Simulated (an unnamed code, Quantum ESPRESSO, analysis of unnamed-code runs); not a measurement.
# H_i (+1) in YPO₄ (I4_1/amd): what the highest mode of the displaced atoms depends on

How far must the settings be pushed before the highest mode of the displaced atoms of H_i (+1) in YPO₄ (I4_1/amd) settles, and what does each step cost?

Plane-wave PAW DFT in the unnamed code at the zone centre of each supercell. After a relaxation a few atoms at the defect (those nearest to its light atom or its centre) are displaced, the others held, and the harmonic modes are solved. Times come from shared hosts of several kinds and count the displaced-atom runs alone. These are calculated values, not measurements.

Starting site of the defect: 4-fold void. In the base set-up the atom that carries the highest mode (H) ends with O at 1.04, O at 1.66, P at 2.15, O at 2.35, O at 2.35, P at 2.44 and O at 2.52 Å as nearest neighbours. The structures are local minima reached from one kind of start; other sites or distortions can lie lower, and none is compared here.

## 1. Size of the cell

Images of the defect overlap, and the zone centre samples the host's bands coarsely; both fade as cells grow, though unevenly, since the sampling depends on the cell's shape. All at LDA, 420 eV.

```tsv
host atoms (repeat)	highest modes (cm⁻¹)	highest lies on	atoms displaced	wall time × threads	note
48 (9.1 Å)	2571, 1298, 1099	H49, share 0.93	6	48 s × 4	
96 (11.3 Å)	2507, 1313, 1100	H97, share 0.93	7	3.4 min × 4	
192 (11.9 Å)	2543, 1304, 1101	H193, share 0.93	6	40 min × 4
```

Over cells of 48 to 192 atoms the highest mode of the displaced atoms lies between 2507 and 2571 cm⁻¹, ends at 2543 and is still moving by 37 cm⁻¹ between the last two steps. It doesn't move in one direction.

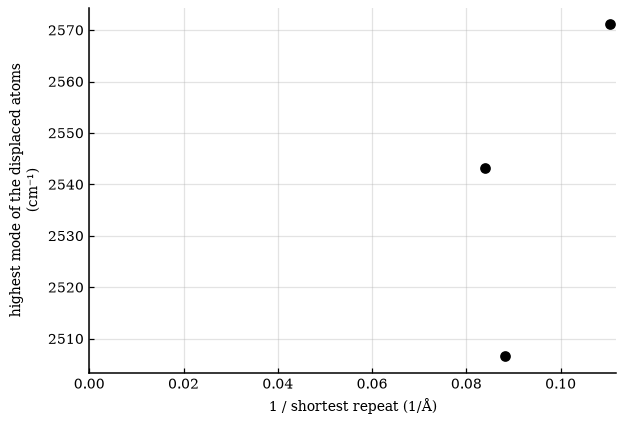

The highest mode of the displaced atoms against the inverse repeat of the cell.

## 2. Plane-wave cutoff

The host’s cell is kept, and all else is run anew at each cutoff; differences of energies settle sooner than total energies. 48 host atoms, LDA.

```tsv
cutoff (eV)	highest modes (cm⁻¹)	highest lies on	atoms displaced	wall time × threads	note
420	2571, 1298, 1099	H49, share 0.93	6	48 s × 4	
520	2572, 1299, 1099	H49, share 0.93	6	44 s × 4	
700	2570, 1299, 1099	H49, share 0.93	6	2.5 min × 4
```

Against the cutoff it is within about 10 cm⁻¹ of the last value from 420 eV on. The lowest cutoff compared, 420 eV, is off by 1 cm⁻¹.

## 3. Functional

Each functional has its own host cell and relaxed structures. 48 host atoms. r2SCAN runs at 500 eV.

```tsv
functional	highest modes (cm⁻¹)	highest lies on	atoms displaced	wall time × threads	note
LDA	2571, 1298, 1099	H49, share 0.93	6	48 s × 4	
r2SCAN	3252, 1294, 1109	H49, share 0.94	6	2.1 min × 4	grid coarser than the program advises
```

The functionals span 681 cm⁻¹, from LDA (2571) to r2SCAN (3252).

## 4. Another program

The same cell of 48 host atoms and the same functional (LDA) in Quantum ESPRESSO 7.5, with its own relaxed host cell, other potentials and other cutoffs, and force constants from separate displaced runs.

```tsv
program, potentials	highest modes (cm⁻¹)	highest lies on	atoms displaced	wall time × threads	note
unnamed code, own PAW	2571, 1298, 1099	H49, share 0.93	6	48 s × 4	
Quantum ESPRESSO, JTH 2.0 LDA, 40 Ry	2385, 1311, 1005	H49, share 0.93	4	–	
Quantum ESPRESSO, GBRV 1.5 LDA, 45 Ry	2425, 1309, 1006	H49, share 0.93	4	–
```

The other program lies up to 186 cm⁻¹ from the unnamed code; potentials, lattice constants, where each relaxation ended and which atoms were displaced all go into that.

## 5. Number of displaced atoms

A local mode needs only the atoms that take part in it. 48 host atoms, LDA.

```tsv
asked for	highest modes (cm⁻¹)	highest lies on	atoms displaced	wall time × threads	note
1	2487, 1254, 917	H49, share 1.00	1	8.5 s × 4	
2	2567, 1285, 931	H49, share 0.94	2	16 s × 4	
4	2571, 1295, 950	H49, share 0.93	4	31 s × 4	
6	2571, 1298, 1099	H49, share 0.93	6	48 s × 4	
8	2573, 1299, 1100	H49, share 0.93	8	64 s × 4	
14	2573, 1300, 1143	H49, share 0.93	14	1.9 min × 4
```

Against the number of displaced atoms the highest mode is within about 10 cm⁻¹ of the last value from 2 atoms on. The lower modes can settle later.

## 6. What came out

| Item | Value |
| --- | --- |
| highest mode of the displaced atoms, largest cell compared (192 atoms, LDA) | 2543 cm⁻¹ |
| spread over the cutoffs | 1 cm⁻¹ |
| spread over these functionals | 681 cm⁻¹ |
| largest distance of the other program from the unnamed code | 186 cm⁻¹ |

**Reading.** Among the rows shown, the highest mode of the displaced atoms spans, largest first: the local or semilocal functional (681 cm⁻¹), program and potentials (186 cm⁻¹), the number of displaced atoms (87 cm⁻¹), the cell (size and shape) (65 cm⁻¹) and the cutoff (1 cm⁻¹). Each range rests on a few rows, one of which can set it, so near ranges are not ranked by this. Harmonic modes with the far atoms held. The modes aren't set against the host's spectrum here; a mode inside it is discrete only because the far atoms are held. The number of displaced atoms differs between some rows, which moves the lower modes more than the highest. 4 more set-ups of this series ran and are not shown (cell of 144 atoms, cell of 24 atoms, cutoff 280, cutoff 340): failed, did not pass the tests of state used here, repeated a row, stood alone in its kind, or finished and is held back. With them the ranges can be wider and the order can change.

Wall times in the study that this comes from, which may hold more runs than are used here, on shared hosts:

| program | run | level | formula | atoms | charge | k-mesh | cutoff | hardware | runs | wall time |
| --- | --- | --- | --- | --- | --- | --- | --- | --- | --- | --- |
| unnamed code | relaxation of atoms | LDA | Y8P8HO32; YPO4 | 48 to 49 | 0 to +1 | 1×1×1 | 420 eV | 4 threads of Intel Xeon Platinum 8488C (Sapphire Rapids) | 2 | 4.4 to 17 s each |
| unnamed code | write-host-input (post-processing) | LDA | YPO4 | 12 | 0 | – | – | 4 threads of Intel Xeon Platinum 8488C (Sapphire Rapids) | 2 | 0.32 to 0.37 s each |
| unnamed code | SCF | LDA | Y8P8HO32; YPO4 | 48 to 49 | 0 to +1 | 1×1×1 | 420 eV | 4 threads of Intel Xeon Platinum 8488C (Sapphire Rapids) | 2 | 2.2 to 2.5 s each |
| unnamed code | SCF | LDA, spin-polarised | Y8P8HO32 | 49 | 0 | 1×1×1 | 420 eV | 4 threads of Intel Xeon Platinum 8488C (Sapphire Rapids) | 1 | 6.5 s |
| unnamed code | SCF and bands | LDA | YPO4 | 12 | 0 | 6×6×6 | 420 eV | 4 threads of Intel Xeon Platinum 8488C (Sapphire Rapids) | 1 | 7.1 s |
| unnamed code | place-levels (post-processing) | LDA | Y8P8HO32 | 49 | 0 | – | – | 4 threads of Intel Xeon Platinum 8488C (Sapphire Rapids) | 1 | 0.12 s |
| unnamed code | phonons of some atoms, from a saved state | LDA | Y8P8HO32 | 49 | +1 | 1×1×1 | 420 eV | 4 threads of Intel Xeon Platinum 8488C (Sapphire Rapids) | 5 | 8.5 s to 1.9 min each |
| unnamed code | DFPT phonons | PBEsol | YPO4 | 12 | 0 | 5×5×5 | 420 eV | 8 threads of Intel Xeon Platinum 8488C (Sapphire Rapids) | 1 | 65 s |
| unnamed code | SCF | LDA | YPO4 | 12 to 48 | 0 | 1×1×1 to 6×6×6 | 420 eV | 4 threads of Arm Neoverse V2 | 2 | 2.3 to 2.9 s each |
| unnamed code | relaxation of atoms | LDA | YPO4 | 48 | 0 | 1×1×1 | 420 eV | 4 threads of Arm Neoverse N1 | 1 | 35 s |
| unnamed code | cell relaxation | LDA | YPO4 | 12 | 0 | 6×6×6 | 420 eV | 4 threads of Arm Neoverse V1 | 1 | 26 s |
| unnamed code | SCF | LDA | YPO4; Y8P8HO32 | 12 to 49 | 0 to +1 | 1×1×1 to 6×6×6 | 520 eV | 4 threads of AMD EPYC 9R45 (Zen 5) | 4 | 1.2 to 2.6 s each |
| unnamed code | relaxation of atoms | LDA | YPO4; Y8P8HO32 | 48 to 49 | 0 to +1 | 1×1×1 | 520 eV | 4 threads of AMD EPYC 9R45 (Zen 5) | 4 | 2.9 to 16 s each |
| unnamed code | write-host-input (post-processing) | LDA | YPO4 | 12 | 0 | – | – | 4 threads of AMD EPYC 9R45 (Zen 5) | 2 | 0.27 to 0.33 s each |
| unnamed code | SCF | LDA, spin-polarised | Y8P8HO32 | 49 | 0 | 1×1×1 | 520 eV | 4 threads of AMD EPYC 9R45 (Zen 5) | 1 | 6.2 s |
| unnamed code | SCF and bands | LDA | YPO4 | 12 | 0 | 6×6×6 | 520 eV | 4 threads of AMD EPYC 9R45 (Zen 5) | 1 | 6.5 s |
| unnamed code | place-levels (post-processing) | LDA | Y8P8HO32 | 49 | 0 | – | – | 4 threads of AMD EPYC 9R45 (Zen 5) | 1 | 0.13 s |
| unnamed code | phonons of some atoms, from a saved state | LDA | Y8P8HO32 | 49 | +1 | 1×1×1 | 520 eV | 4 threads of AMD EPYC 9R45 (Zen 5) | 1 | 44 s |
| unnamed code | SCF | LDA | YPO4; Y16P16HO64 | 12 to 97 | 0 to +1 | 1×1×1 to 6×6×6 | 420 eV | 4 threads of Intel Xeon 6975P-C (Granite Rapids) | 3 | 1.5 to 9.5 s each |
| unnamed code | relaxation of atoms | LDA | YPO4; Y16P16HO64 | 12 to 97 | 0 to +1 | 1×1×1 to 2×2×2 | 420 eV | 4 threads of Intel Xeon 6975P-C (Granite Rapids) | 4 | 0.69 to 58 s each |
| unnamed code | write-host-input (post-processing) | LDA | YPO4 | 12 | 0 | – | – | 4 threads of Intel Xeon 6975P-C (Granite Rapids) | 2 | 0.34 to 0.42 s each |
| unnamed code | SCF | LDA, spin-polarised | Y16P16HO64 | 97 | 0 | 1×1×1 | 420 eV | 4 threads of Intel Xeon 6975P-C (Granite Rapids) | 1 | 22 s |
| unnamed code | SCF and bands | LDA | YPO4 | 12 | 0 | 2×2×2 | 420 eV | 4 threads of Intel Xeon 6975P-C (Granite Rapids) | 1 | 5.3 s |
| unnamed code | place-levels (post-processing) | LDA | Y16P16HO64 | 97 | 0 | – | – | 4 threads of Intel Xeon 6975P-C (Granite Rapids) | 1 | 0.12 s |
| unnamed code | phonons of some atoms, from a saved state | LDA | Y16P16HO64 | 97 | +1 | 1×1×1 | 420 eV | 4 threads of Intel Xeon 6975P-C (Granite Rapids) | 1 | 3.4 min |
| unnamed code | SCF | LDA | YPO4; Y32P32HO128 | 12 to 193 | 0 to +1 | 1×1×1 to 6×6×6 | 420 eV | 4 threads of Arm Neoverse V1 | 4 | 2.9 s to 2.2 min each |
| unnamed code | relaxation of atoms | LDA | YPO4; Y32P32HO128 | 24 to 193 | 0 to +1 | 1×1×1 to 2×2×2 | 420 eV | 4 threads of Arm Neoverse V1 | 4 | 5.6 s to 16 min each |
| unnamed code | write-host-input (post-processing) | LDA | YPO4 | 12 | 0 | – | – | 4 threads of Arm Neoverse V1 | 2 | 0.54 to 0.61 s each |
| unnamed code | SCF | LDA, spin-polarised | Y32P32HO128 | 193 | 0 | 1×1×1 | 420 eV | 4 threads of Arm Neoverse V1 | 1 | 4.9 min |
| unnamed code | SCF and bands | LDA | YPO4 | 12 | 0 | 6×6×6 | 420 eV | 4 threads of Arm Neoverse V1 | 1 | 15 s |
| unnamed code | place-levels (post-processing) | LDA | Y32P32HO128 | 193 | 0 | – | – | 4 threads of Arm Neoverse V1 | 1 | 0.26 s |
| unnamed code | DFPT phonons | LDA | YPO4 | 12 | 0 | 5×5×5 | 420 eV | 4 threads of Arm Neoverse V1 | 1 | 3.2 min |
| unnamed code | phonons of some atoms, from a saved state | LDA | Y32P32HO128 | 193 | +1 | 1×1×1 | 420 eV | 4 threads of Arm Neoverse V1 | 1 | 40 min |
| unnamed code | relaxation of atoms | LDA | Y8P8HO32; YPO4 | 48 to 49 | 0 to +1 | 1×1×1 | 420 eV | 4 threads of Intel Xeon Platinum 8559C (Emerald Rapids) | 2 | 5.5 to 19 s each |
| unnamed code | SCF | LDA | Y8P8HO32; YPO4 | 48 to 49 | 0 to +1 | 1×1×1 | 420 eV | 4 threads of Intel Xeon Platinum 8559C (Emerald Rapids) | 2 | 2.4 to 2.8 s each |
| unnamed code | SCF | LDA, spin-polarised | Y8P8HO32 | 49 | 0 | 1×1×1 | 420 eV | 4 threads of Intel Xeon Platinum 8559C (Emerald Rapids) | 1 | 7.3 s |
| unnamed code | write-host-input (post-processing) | LDA | YPO4 | 12 | 0 | – | – | 4 threads of Intel Xeon Platinum 8559C (Emerald Rapids) | 1 | 0.39 s |
| unnamed code | SCF and bands | LDA | YPO4 | 12 | 0 | 6×6×6 | 420 eV | 4 threads of Intel Xeon Platinum 8559C (Emerald Rapids) | 1 | 7.6 s |
| unnamed code | place-levels (post-processing) | LDA | Y8P8HO32 | 49 | 0 | – | – | 4 threads of Intel Xeon Platinum 8559C (Emerald Rapids) | 1 | 0.14 s |
| unnamed code | phonons of some atoms, from a saved state | LDA | Y8P8HO32 | 49 | +1 | 1×1×1 | 420 eV | 4 threads of Intel Xeon Platinum 8559C (Emerald Rapids) | 1 | 48 s |
| unnamed code | cell relaxation | r2SCAN | YPO4 | 12 | 0 | 6×6×6 | 500 eV | 4 threads of Intel Xeon Platinum 8488C (Sapphire Rapids) | 1 | 15 s |
| unnamed code | SCF | r2SCAN | YPO4 | 12 to 48 | 0 | 1×1×1 to 6×6×6 | 500 eV | 4 threads of Intel Xeon Platinum 8488C (Sapphire Rapids) | 3 | 2.8 to 5.2 s each |
| unnamed code | relaxation of atoms | r2SCAN | YPO4; Y8P8HO32 | 48 to 49 | 0 to +1 | 1×1×1 | 500 eV | 4 threads of Intel Xeon Platinum 8488C (Sapphire Rapids) | 4 | 8.5 to 46 s each |
| unnamed code | write-host-input (post-processing) | r2SCAN | YPO4 | 12 | 0 | – | – | 4 threads of Intel Xeon Platinum 8488C (Sapphire Rapids) | 1 | 0.55 s |
| unnamed code | SCF, from a saved state | r2SCAN | Y8P8HO32 | 49 | +1 | 1×1×1 | 500 eV | 4 threads of Intel Xeon Platinum 8488C (Sapphire Rapids) | 1 | 3.4 s |
| unnamed code | SCF, from a saved state | r2SCAN, spin-polarised | Y8P8HO32 | 49 | 0 | 1×1×1 | 500 eV | 4 threads of Intel Xeon Platinum 8488C (Sapphire Rapids) | 1 | 19 s |
| unnamed code | SCF and bands | r2SCAN | YPO4 | 12 | 0 | 6×6×6 | 500 eV | 4 threads of Intel Xeon Platinum 8488C (Sapphire Rapids) | 1 | 16 s |
| unnamed code | place-levels (post-processing) | r2SCAN | Y8P8HO32 | 49 | 0 | – | – | 4 threads of Intel Xeon Platinum 8488C (Sapphire Rapids) | 1 | 0.14 s |
| unnamed code | DFPT phonons | PBEsol | YPO4 | 12 | 0 | 5×5×5 | 420 eV | 4 threads of Intel Xeon Platinum 8488C (Sapphire Rapids) | 1 | 1.9 min |
| unnamed code | phonons of some atoms, from a saved state | r2SCAN | Y8P8HO32 | 49 | +1 | 1×1×1 | 500 eV | 4 threads of Intel Xeon Platinum 8488C (Sapphire Rapids) | 1 | 2.1 min |
| unnamed code | SCF | LDA | YPO4; Y8P8HO32 | 12 to 49 | 0 to +1 | 1×1×1 to 6×6×6 | 700 eV | 4 threads of Intel Xeon Platinum 8375C at 2.90GHz (Ice Lake) | 4 | 5.3 to 10 s each |
| unnamed code | relaxation of atoms | LDA | YPO4; Y8P8HO32 | 48 to 49 | 0 to +1 | 1×1×1 | 700 eV | 4 threads of Intel Xeon Platinum 8375C at 2.90GHz (Ice Lake) | 4 | 9.3 to 51 s each |
| unnamed code | write-host-input (post-processing) | LDA | YPO4 | 12 | 0 | – | – | 4 threads of Intel Xeon Platinum 8375C at 2.90GHz (Ice Lake) | 2 | 0.45 to 0.52 s each |
| unnamed code | SCF | LDA, spin-polarised | Y8P8HO32 | 49 | 0 | 1×1×1 | 700 eV | 4 threads of Intel Xeon Platinum 8375C at 2.90GHz (Ice Lake) | 1 | 19 s |
| unnamed code | SCF and bands | LDA | YPO4 | 12 | 0 | 6×6×6 | 700 eV | 4 threads of Intel Xeon Platinum 8375C at 2.90GHz (Ice Lake) | 1 | 24 s |
| unnamed code | place-levels (post-processing) | LDA | Y8P8HO32 | 49 | 0 | – | – | 4 threads of Intel Xeon Platinum 8375C at 2.90GHz (Ice Lake) | 1 | 0.18 s |
| unnamed code | phonons of some atoms, from a saved state | LDA | Y8P8HO32 | 49 | +1 | 1×1×1 | 700 eV | 4 threads of Intel Xeon Platinum 8375C at 2.90GHz (Ice Lake) | 1 | 2.5 min |

Each time is that of one step. Some steps read the files of earlier runs, which need not all be listed here.

[Logs are printed without paths, hosts, clocks, repeated set-up lines and the standing remarks that a program may print on its own settings, such as how far it seeks lower states.]

[Hosts, paths, dates, database ids (printed as entryN), source tags and the programs' standing remarks are cut or masked in the printed files.]
